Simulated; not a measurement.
**LiNa− (doublet): wave-function methods side by side, aug-cc-pVTZ**

How much of the correlation energy of LiNa− (doublet) does each wave-function method recover here?

Method: aug-cc-pVTZ, core rule «outside noble gas», up to 6 orbitals frozen; program: unnamed code, Gaussian basis.

Plan: UHF; CCSD(T) on ROHF; CCSD(T) on UHF; BCCD(T) on ROHF; CCSDT on ROHF; CCSDT on UHF; CASSCF and MRCISD+Q, 3 electrons in 8 orbitals; CASSCF and NEVPT2, 3 electrons in 8 orbitals; Full CI; Full CI, several states.

14 further runs of the same task are left out: 5 for a known fault of the program, 9 set aside as unsound or not needed. Runs told in other sessions of the task aren't counted.

### 1 What is computed

The geometry is a PBE0/def2-TZVPD stationary point (not a proven minimum).

2 atoms, charge -1, spin multiplicity 2.

Atoms are counted from 1 here; the program's logs count them from 0.

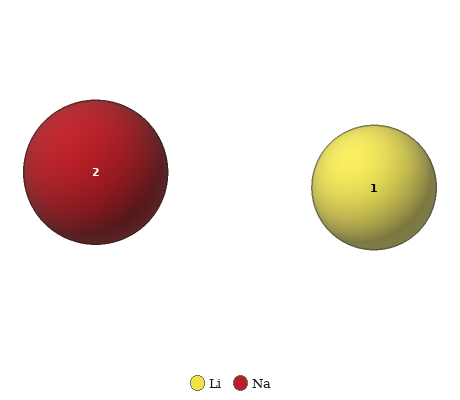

The structure; lithium yellow, sodium red; atoms are numbered from 1 in the order of the file.

In the tables R marks a restricted open-shell determinant and U an unrestricted one; 'valence' is the active space of 3 electrons in 8 orbitals; energies count from the table's Hartree-Fock row.

### 2 UHF

in.yaml reads:

```yaml
crystal:
  periodic: [false, false, false]
  atoms:
    - {symbol: Li, position_ang: [0.000000, 0.000000, 0.000000]}
    - {symbol: Na, position_ang: [0.000000, 0.000000, 3.318000]}
basis:
  gaussian: {orbitals: aug-cc-pVTZ}
total_charge: -1
magnetization: {spin_polarized: true, initial_magnetization: 1}
hamiltonian: {xc: hf}
output: {orbitals: {seedname: orbitals}}
```

On the command line:

```sh
> dft run in.yaml --threads 1 --pin off --events-out ev --progress --plain --max-ram 2393MiB
```

The log of the run:

```text
Functional definition: HF
  name "HF"
  cite "Fock, Z. Phys. 61, 126 (1930) doi:10.1007/BF01340294"
  parent pbe
  exchange = exact_x
  correlation = 0
557 factors; their error is unknown
mean field evaluation 1: about -4606.5497 eV, gradient 1.4e0 eV
mean field evaluation 2: about -4606.6704 eV, gradient 9.4e-1 eV
mean field evaluation 4: about -4606.8410 eV, gradient 7.2e-1 eV
mean field evaluation 8: about -4606.9877 eV, gradient 3.8e-2 eV
mean field evaluation 16: about -4606.7232 eV, gradient 1.9e0 eV
mean field evaluation 32: about -4604.3790 eV, gradient 3.8e0 eV
mean field evaluation 64: about -4605.2991 eV, gradient 2.1e0 eV
mean field evaluation 96: about -4606.2395 eV, gradient 5.0e-1 eV
mean field evaluation 128: about -4606.0252 eV, gradient 4.0e-1 eV
mean field -4607.15325648 eV, -169.3097593350 hartree, gradient 1.2e-5 eV, S^2 1.238649; 2 other end points of the search recorded, 0 dependent functions left out
reference -4607.15325648 eV, -169.3097593350 hartree; 8, 7 occupied and 88, 89 virtual orbitals, 557 factors
Total energy: -4607.15325648 eV, -169.3097593350 hartree
```

Run time: 4.1 s. Hardware: 1 thread of Intel Xeon at 2.80GHz, shared host.

From the report: ⟨S²⟩ of the determinant 1.239 (pure doublet: 0.75).

### 3 CCSD(T) on ROHF

Changes to in.yaml since step 2:

```diff
@@ -8,4 +8,3 @@
 total_charge: -1
-magnetization: {spin_polarized: true, initial_magnetization: 1}
-hamiltonian: {xc: hf}
-output: {orbitals: {seedname: orbitals}}
+magnetization: {spin_polarized: false, initial_magnetization: 1}
+correlation: {method: ccsd_t, electrons: outside_noble_gas}
```

Same command.

The log of the run, cut to the lines that bear on the results:

```text
Functional definition: HF
  name "HF"
  cite "Fock, Z. Phys. 61, 126 (1930) doi:10.1007/BF01340294"
  parent pbe
[...]
504 factors; integrals over basis functions are off by at most 6.0e-4 eV
[...]
mean field -4606.84697402 eV, -169.2985036620 hartree, gradient 3.0e-6 eV, S^2 0.750000; 23 other end points of the search recorded, 0 dependent functions left out
[...]
determinant -4606.84697402 eV, -169.2985036620 hartree, with singles and doubles -4607.92738237 eV, -169.3382079367 hartree
determinant -4606.84594330 eV, -169.2984657838 hartree, with singles and doubles -4607.91032374 eV, -169.3375810436 hartree
determinant -4606.80226981 eV, -169.2968608127 hartree, with singles and doubles -4607.94160004 eV, -169.3387304266 hartree
determinant -4606.35899517 eV, -169.2805707702 hartree, with singles and doubles -4607.26827463 eV, -169.3139861740 hartree
[...]
determinant -4606.84697402 eV, -169.2985036620 hartree, with singles and doubles -4607.88694209 eV, -169.3367217837 hartree
determinant -4606.84594330 eV, -169.2984657838 hartree, with singles and doubles -4607.87614686 eV, -169.3363250666 hartree
determinant -4606.80226981 eV, -169.2968608127 hartree, with singles and doubles -4607.88278021 eV, -169.3365688375 hartree
6 core orbitals not correlated: weight in the atoms' cores, before any rotation towards them, 1.000 or more for the frozen orbitals, at most 0.000 for the correlated occupied ones
reference -4606.80226985 eV, -169.2968608141 hartree; 2, 1 occupied and 88, 89 virtual orbitals, 504 factors
second order -0.73011997 eV of doubles, -0.04911547 eV of singles
cycle   1  -1.08051536 eV  change   -5.0e-6 eV  update   1.0e-4
[...]
cycle   5  -1.08050789 eV  change    1.4e-8 eV  update   2.9e-6
perturbative correction -0.04556522 eV, -0.0016744908 hartree
Total energy: -4607.92834296 eV, -169.3382432376 hartree
```

Run time: 41 s. Hardware: 1 thread of Intel Xeon at 2.80GHz, shared host; peak memory 0.47 GiB.

From the report: correlation -1.1261 eV; T1 0.074; largest double amplitude 0.08.

### 4 CCSD(T) on UHF

Changes to in.yaml since step 3:

```diff
@@ -8,3 +8,3 @@
 total_charge: -1
-magnetization: {spin_polarized: false, initial_magnetization: 1}
+magnetization: {spin_polarized: true, initial_magnetization: 1}
 correlation: {method: ccsd_t, electrons: outside_noble_gas}
```

Same command.

The log of the run, cut to the lines that bear on the results:

```text
Functional definition: HF
  name "HF"
  cite "Fock, Z. Phys. 61, 126 (1930) doi:10.1007/BF01340294"
  parent pbe
[...]
504 factors; integrals over basis functions are off by at most 6.0e-4 eV
[...]
mean field -4607.15355224 eV, -169.3097702038 hartree, gradient 1.8e-6 eV, S^2 1.238650; 20 other end points of the search recorded, 0 dependent functions left out
determinant -4607.15355224 eV, -169.3097702038 hartree, with singles and doubles -4607.90388862 eV, -169.3373445575 hartree
determinant -4606.89552987 eV, -169.3002880568 hartree, with singles and doubles -4607.71744995 eV, -169.3304930627 hartree
determinant -4606.89477117 eV, -169.3002601750 hartree, with singles and doubles -4607.75705258 eV, -169.3319484324 hartree
determinant -4606.48067757 eV, -169.2850425160 hartree, with singles and doubles -4607.18986080 eV, -169.3111045188 hartree
[...]
determinant -4606.82320355 eV, -169.2976301135 hartree, with singles and doubles -4607.85851978 eV, -169.3356772831 hartree
determinant -4606.82246128 eV, -169.2976028355 hartree, with singles and doubles -4607.88226419 eV, -169.3365498740 hartree
determinant -4606.82246128 eV, -169.2976028355 hartree, with singles and doubles -4607.87881556 eV, -169.3364231393 hartree
6 core orbitals not correlated: weight in the atoms' cores, before any rotation towards them, 1.000 or more for the frozen orbitals, at most 0.000 for the correlated occupied ones
reference -4607.15355224 eV, -169.3097702038 hartree; 2, 1 occupied and 88, 89 virtual orbitals, 504 factors
second order -0.34278346 eV of doubles, -0.00000000 eV of singles
cycle   1  -0.75319015 eV  change   -1.5e-6 eV  update   4.9e-6
[...]
cycle   3  -0.75319413 eV  change   -1.1e-6 eV  update   1.8e-6
perturbative correction -0.02145727 eV, -0.0007885401 hartree
Total energy: -4607.92820363 eV, -169.3382381175 hartree
```

Wall time 42 s (1 thread of Intel Xeon at 2.80GHz, shared host); peak memory 0.48 GiB.

From the report: ⟨S²⟩ of the determinant 1.239 (pure doublet: 0.75); correlation -0.7747 eV; T1 0.141; largest double amplitude 0.09.

### 5 BCCD(T) on ROHF

Changes to in.yaml since step 4:

```diff
@@ -8,3 +8,3 @@
 total_charge: -1
-magnetization: {spin_polarized: true, initial_magnetization: 1}
-correlation: {method: ccsd_t, electrons: outside_noble_gas}
+magnetization: {spin_polarized: false, initial_magnetization: 1}
+correlation: {method: bccd_t, electrons: outside_noble_gas}
```

Launched as before.

The log of the run, cut to the lines that bear on the results:

```text
Functional definition: HF
  name "HF"
  cite "Fock, Z. Phys. 61, 126 (1930) doi:10.1007/BF01340294"
  parent pbe
[...]
504 factors; integrals over basis functions are off by at most 6.0e-4 eV
[...]
mean field -4606.84697402 eV, -169.2985036620 hartree, gradient 3.0e-6 eV, S^2 0.750000; 23 other end points of the search recorded, 0 dependent functions left out
[...]
determinant -4606.84697402 eV, -169.2985036620 hartree, with singles and doubles -4607.92738237 eV, -169.3382079367 hartree
determinant -4606.84594330 eV, -169.2984657838 hartree, with singles and doubles -4607.91032374 eV, -169.3375810436 hartree
determinant -4606.80226981 eV, -169.2968608127 hartree, with singles and doubles -4607.94160004 eV, -169.3387304266 hartree
determinant -4606.35899517 eV, -169.2805707702 hartree, with singles and doubles -4607.26827463 eV, -169.3139861740 hartree
[...]
determinant -4606.84697402 eV, -169.2985036620 hartree, with singles and doubles -4607.88694209 eV, -169.3367217837 hartree
determinant -4606.84594330 eV, -169.2984657838 hartree, with singles and doubles -4607.87614686 eV, -169.3363250666 hartree
determinant -4606.80226981 eV, -169.2968608127 hartree, with singles and doubles -4607.88278021 eV, -169.3365688375 hartree
6 core orbitals not correlated: weight in the atoms' cores, before any rotation towards them, 1.000 or more for the frozen orbitals, at most 0.000 for the correlated occupied ones
reference -4606.80226985 eV, -169.2968608141 hartree; 2, 1 occupied and 88, 89 virtual orbitals, 504 factors
second order -0.73011997 eV of doubles, -0.04911547 eV of singles
cycle   1  -1.09263401 eV  change   -1.2e-2 eV  update   1.1e-2
[...]
cycle  15  -1.08994360 eV  change   -5.3e-7 eV  update   3.5e-6
perturbative correction -0.03486092 eV, -0.0012811152 hartree
Total energy: -4607.92707436 eV, -169.3381966177 hartree
```

It took 39 s on 1 thread of Intel Xeon at 2.80GHz, shared host; peak memory 0.48 GiB.

From the report: correlation -1.1248 eV; largest double amplitude 0.09.

### 6 CCSDT on ROHF

Changes to in.yaml since step 5:

```diff
@@ -9,2 +9,2 @@
 magnetization: {spin_polarized: false, initial_magnetization: 1}
-correlation: {method: bccd_t, electrons: outside_noble_gas}
+correlation: {method: ccsdt, electrons: outside_noble_gas}
```

The command is unchanged.

The log of the run, cut to the lines that bear on the results:

```text
Functional definition: HF
  name "HF"
  cite "Fock, Z. Phys. 61, 126 (1930) doi:10.1007/BF01340294"
  parent pbe
[...]
943 factors; integrals over basis functions are off by at most 1.5e-7 eV
[...]
mean field -4606.84697559 eV, -169.2985037198 hartree, gradient 1.9e-6 eV, S^2 0.750000; 23 other end points of the search recorded, 0 dependent functions left out
[...]
determinant -4606.84697559 eV, -169.2985037198 hartree, with singles and doubles -4607.92712097 eV, -169.3381983303 hartree
determinant -4606.84594366 eV, -169.2984657973 hartree, with singles and doubles -4607.91138953 eV, -169.3376202108 hartree
determinant -4606.80227064 eV, -169.2968608432 hartree, with singles and doubles -4607.94141421 eV, -169.3387235972 hartree
determinant -4606.35900550 eV, -169.2805711497 hartree, with singles and doubles -4607.26888954 eV, -169.3140087715 hartree
[...]
determinant -4604.77440064 eV, -169.2223379954 hartree, with singles and doubles -4605.73374024 eV, -169.2575930755 hartree
determinant -4606.84697559 eV, -169.2985037198 hartree, with singles and doubles -4607.88694245 eV, -169.3367217970 hartree
determinant -4606.84594366 eV, -169.2984657973 hartree, with singles and doubles -4607.87614717 eV, -169.3363250778 hartree
determinant -4606.80227064 eV, -169.2968608432 hartree, with singles and doubles -4607.88278025 eV, -169.3365688389 hartree
[...]
6 core orbitals not correlated: weight in the atoms' cores, before any rotation towards them, 1.000 or more for the frozen orbitals, at most 0.000 for the correlated occupied ones
reference -4606.80227072 eV, -169.2968608461 hartree; 2, 1 occupied and 88, 89 virtual orbitals, 943 factors
second order -0.73012327 eV of doubles, -0.04911546 eV of singles
cycle   1  -0.91541791 eV  change   -1.3e-1 eV  update   9.5e-2
[...]
cycle  22  -1.14283516 eV  change    6.2e-8 eV  update   2.8e-7
Total energy: -4607.94510587 eV, -169.3388592634 hartree
```

Run time: 1.9 min. Hardware: 1 thread of Intel Xeon at 2.80GHz, shared host; peak memory 1.1 GiB.

From the report: correlation -1.1428 eV; T1 0.072; largest double amplitude 0.09.

(Part 1 of 2 ends here.)
